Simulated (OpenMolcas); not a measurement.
## Multiconfigurational calculation, with input and output: Pr⁴⁺

- system: Pr⁴⁺, among 6 point charges of −1 e at 2.63 Å, octahedron (Oh), whose field is part of the energies.
- method: state-averaged SS-CASPT2, IPEA shift 0.25, imaginary shift 0.1 hartree, closed shells 5s 5p correlated, active space 1 electron in the shell 4f, basis ANO-RCC-VDZP, DKH2 scalar Hamiltonian, spin-orbit coupling by RASSI with atomic mean-field integrals (OpenMolcas)

## Input file
```
&GATEWAY
Coord
1

Pr 0.0 0.0 0.0
Basis=ANO-RCC-VDZP
Group=XYZ
NoMove
AngMom=0.0 0.0 0.0
AMFI
XField
3 Angstrom 0
2.630000 0.000000 0.000000 -1.000000
0.000000 2.630000 0.000000 -1.000000
0.000000 0.000000 2.630000 -1.000000
&SEWARD
&RASSCF
FileOrb=start.orb
Symmetry=2
Spin=2
nActEl=1 0 0
Inactive=15 12
Ras2=0 7
CIRoot=7 7 1
SDav=7
CIMx=300
Iter=120 100
PrWF=0.3
OrbListing=Nothing
MaxOrb=0
>>> COPY $Project.JobIph JOB001
&RASSI
NrOfJobIphs=1 7
1 2 3 4 5 6 7
IphNames
JOB001
EJob
SpinOrbit
DIPRint=1.0
SOCoupling=1000.0
Subsets=2
Property=9
'ANGMOM' 1 'ANGMOM' 2 'ANGMOM' 3 'MLTPL  1' 1 'MLTPL  1' 2 'MLTPL  1' 3
'AMFI' 1 'AMFI' 2 'AMFI' 3
SOProperty=3
'ANGMOM' 1 'ANGMOM' 2 'ANGMOM' 3
>>> COPY JOB001 $Project.JobIph
&CASPT2
Multistate=7 1 2 3 4 5 6 7
NoMult
Frozen=14 9
IPEA=0.25
Imaginary=0.1
MaxIter=60
WThr=0.0 0.3 0.05
PrWF=0.5
NoMix
```

The file start.orb holds starting orbitals from an earlier step. A driver script formed the levels outside the program, from RASSI's spin-orbit matrix and the CASPT2 energies (for multi-state variants, the effective Hamiltonian), averaged over the components of each term or state. The log and the time are those of the CASPT2 step.

Run as:
```bash
OMP_NUM_THREADS=1 MOLCAS_MEM=2252 MOLCAS_PROJECT=a pymolcas a.inp > a.log  # once for each step of the input, in one work folder
```

## The program's output (extracts)
```
--- CASPT2 ---
Orbital specifications:
      -----------------------

      Symmetry species                           1   2
                                                ag  au
      Frozen orbitals                           14   9
      Inactive orbitals                          1   3
      Active orbitals                            0   7
      Secondary orbitals                        21  13
      Deleted orbitals                           0   0
      Number of basis functions                 36  32
Type of calculation                        SS-CASPT2
      Fock operator                              state-specific
      IPEA shift                                 0.25
      Real shift                                 0.00
      Imaginary shift                            0.10
      The input orbitals will be transformed to quasi-canonical
Reference energy:       -9231.9331788814
      E2 (Non-variational):      -0.1640525241
      Shift correction:          -0.0001409974
      E2 (Variational):          -0.1641935215
      Total energy:           -9232.0973724029
      Residual norm:              0.0000002175
      Reference weight:           0.95538
      Contributions to the CASPT2 correlation energy
      Active & Virtual Only:          0.0000000000
      One Inactive Excited:          -0.0204822275
      Two Inactive Excited:          -0.1435702966
Reference energy:       -9231.9325423436
      E2 (Non-variational):      -0.1646440108
      Shift correction:          -0.0001435833
      E2 (Variational):          -0.1647875941
      Total energy:           -9232.0973299377
      Residual norm:              0.0000002793
      Reference weight:           0.95499
      Contributions to the CASPT2 correlation energy
      Active & Virtual Only:          0.0000000000
      One Inactive Excited:          -0.0210618233
      Two Inactive Excited:          -0.1435821875
::    CASPT2 Root  1     Total energy:  -9232.09737240
::    CASPT2 Root  2     Total energy:  -9232.09732994
::    CASPT2 Root  3     Total energy:  -9232.09732987
::    CASPT2 Root  4     Total energy:  -9232.09726714
::    CASPT2 Root  5     Total energy:  -9232.09661934
::    CASPT2 Root  6     Total energy:  -9232.09661932
::    CASPT2 Root  7     Total energy:  -9232.09634264
```

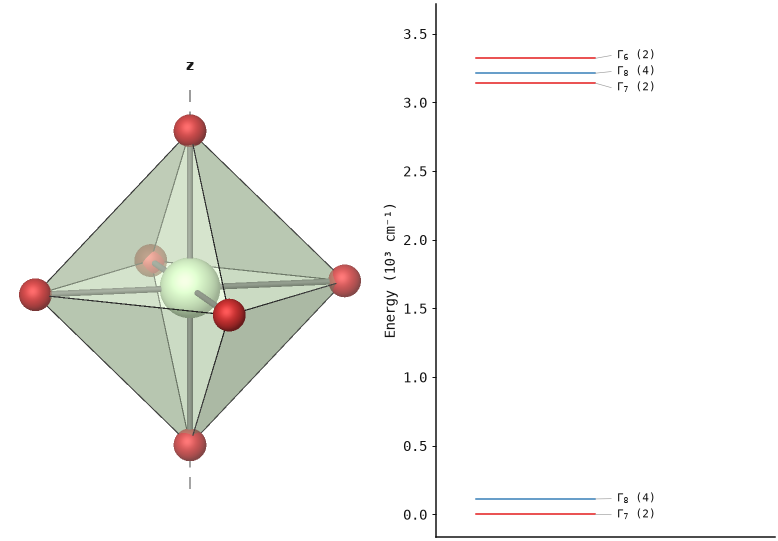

Fig. 1: Pr⁴⁺ (4f) among 6 point charges of −1 e at 2.63 Å, arranged as: octahedron (Oh), with its levels. Labels give the representation in O, Td, D4 or D3 as the site allows (double group for half-integer spin) where it could be assigned and, in brackets, the degeneracy; spin-free states, where drawn, share the zero of the spin-orbit levels. The ground level is Γ₇, a Kramers doublet, 100 % from states of spin multiplicity 2, effective J = 2.50, with |mJ| = 3/2 the largest share (83 %). Its principal g values are 1.43, 1.43 and 1.43, isotropic. The next level lies at 113 cm⁻¹ (Γ₈). The lowest J multiplet spreads over 113 cm⁻¹.

## Key numbers

- outcome: converged
- energy of the lowest spin-free term: −9232.09737 hartree
- energy of the lowest spin-orbit level: −9232.10552 hartree
- CASPT2 correlation energy: −0.1642 hartree
- largest spread among components of a term: 60.7 cm⁻¹
- lowest reference weight: 0.955
- hardware: 1 thread of Arm Neoverse V2, 24 GiB of memory available, shared host
- wall time: 1.3 s

## Remarks

The components of ²T1, which symmetry makes degenerate, are split by 61 cm⁻¹ in CASPT2. This is an artefact; the levels of such states rest on averages and are uncertain by about as much. Limits: point charges have no covalency.
